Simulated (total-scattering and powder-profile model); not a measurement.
# Reading crystallite size from peak widths: Mn₂FeC₆N₆

Mn₂FeC₆N₆, trigonal, space group P3̄1m (No. 162); a = 6.037 Å and c = 6.428 Å (computed by DFT). The lines were simulated for Cu Kα₁ and Kα₂ radiation with everything equal but the crystallites: large ones, ones of 30 nm and 12 nm, and ones with a microstrain of 0.1 %. The left panel shows the shape that the simulation gives one line, without its neighbours; the right one shows the widths of all lines. All widths are those of the Kα₁ line alone; the Kα₂ line beside it widens the peak that is measured.

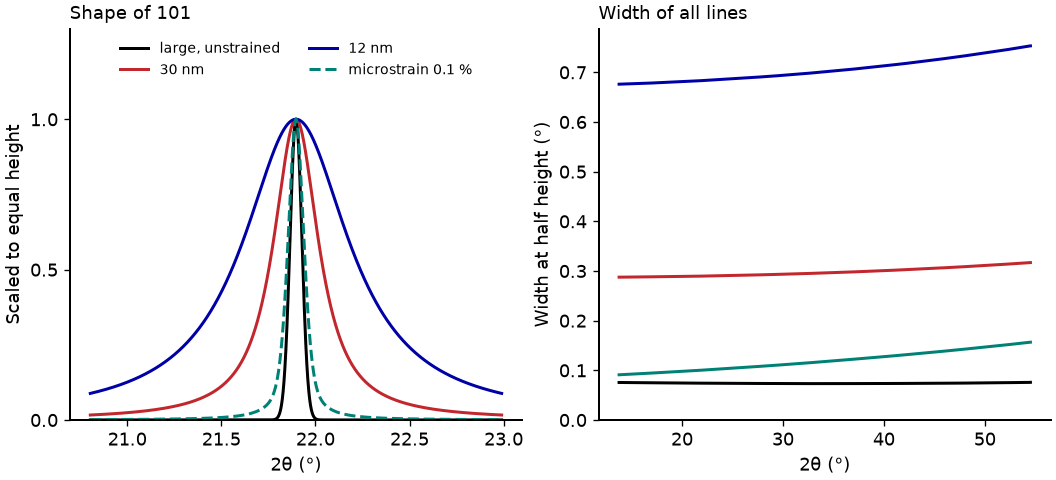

(101) at 21.9° is 0.074° wide for large, unstrained crystallites, which is the instrument's share, and 0.683° for crystallites of 12 nm. Scherrer's formula D = 0.9λ/(β cos θ), with the difference of 0.609° as β, gives 13.3 nm against the 12 nm put in; the two widths don't simply add, since the instrument's part is Gaussian and that of the size Lorentzian. Microstrain, a spread of the lattice constants, broadens lines by 4ε tan θ and so acts most at high angles (0.091° to 0.157° wide over this range at 0.1 %), while the size broadens them by 1/cos θ, nearly evenly at low angles. That difference tells the two apart. The structure is taken as given: this run doesn't tell whether it is the form that the compound takes at room conditions.
